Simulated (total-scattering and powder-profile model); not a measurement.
# Lines and peaks in the powder pattern of SiP₂

SiP₂, cubic, space group Pa3̄ (No. 205), with a = 5.681 Å. The scan is simulated, not measured: kinematic lines for X-rays of 0.4138 Å, an instrument's peak width, crystallites of 40 nm and a microstrain of 0.1 %, a background and counting noise; each point is the mean of five steps.

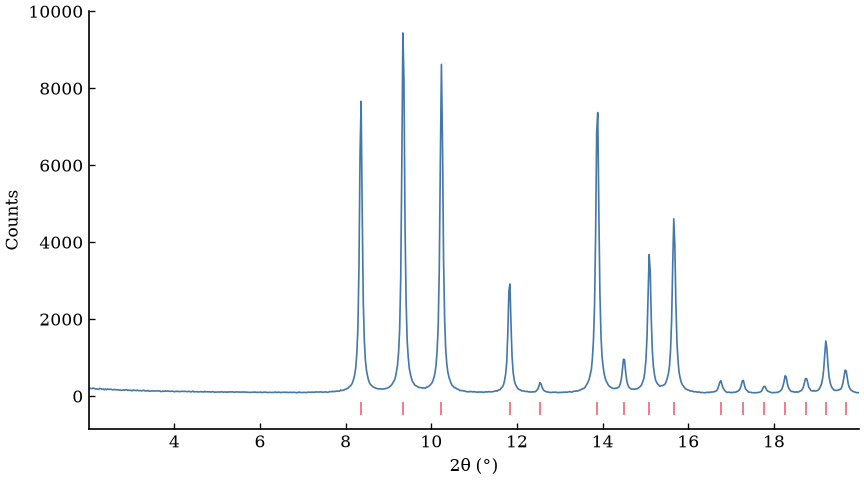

The ticks mark the lines that reach 0.4 % of the strongest; all 15 that reach 3 % of the strongest form maxima of their own. The highest peak, at 9.34°, is (210) with d = 2.541 Å.
